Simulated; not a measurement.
# How far exchange reaches in K₂NiF₄

K₂NiF₄, tetragonal, space group I4/mmm (No. 139); a = 4.006 Å and c = 13.076 Å. The couplings belong to the antiferromagnetic state, computed with PBEsol+U (a plane-wave cutoff of 420 eV and 12 × 12 × 6 k-points for the magnetic cell of 14 atoms), with U = 6 eV on Ni d; the moments are 1.71 μB on Ni, counted near the atoms alone. They come from small turns of the moments, whose directions were held while everything else could respond. Energies follow E = −Σ J(ij) e(i)·e(j) over all i ≠ j (each pair enters twice) with unit vectors e; J > 0 favours parallel moments.

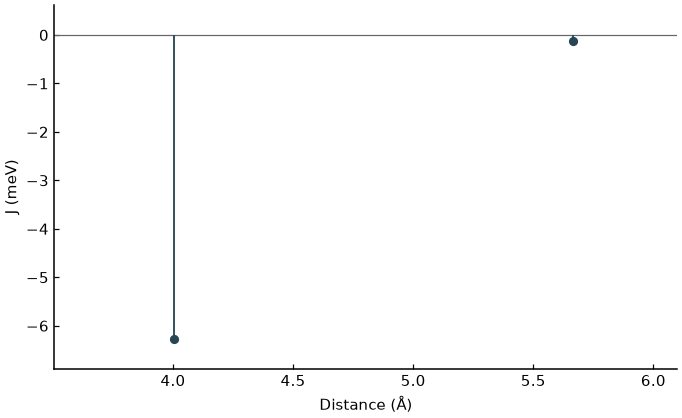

Pairs Ni–Ni at 4.01 Å (4 neighbours) have the strongest coupling: −6.27 meV, which favours antiparallel moments. No pair farther apart than 4.01 Å has more than a tenth of the largest coupling. As a check, the couplings were set against total energies of other collinear orders: the costlier of the two lies 51.5 meV a magnetic atom above this state in self-consistent runs, and 50.1 meV by the couplings. In experiment too, the crystal is an antiferromagnet.

Run times and hardware (PBEsol+U, spin-polarised, K2NiF4, cutoff 420 eV), all on 8 threads of Intel Xeon at 2.70GHz, shared host:

| run | atoms | k-mesh | wall time |
| --- | --- | --- | --- |
| SCF | 7 | 12×12×12 | 30 s |
| SCF | 14 | 12×6×12 | 50 s |
| SCF, exchange couplings and bands, from a saved state | 14 | 12×12×6 | 87 min |

Each time is that of one step. Some steps read the files of earlier runs, which need not all be listed here.
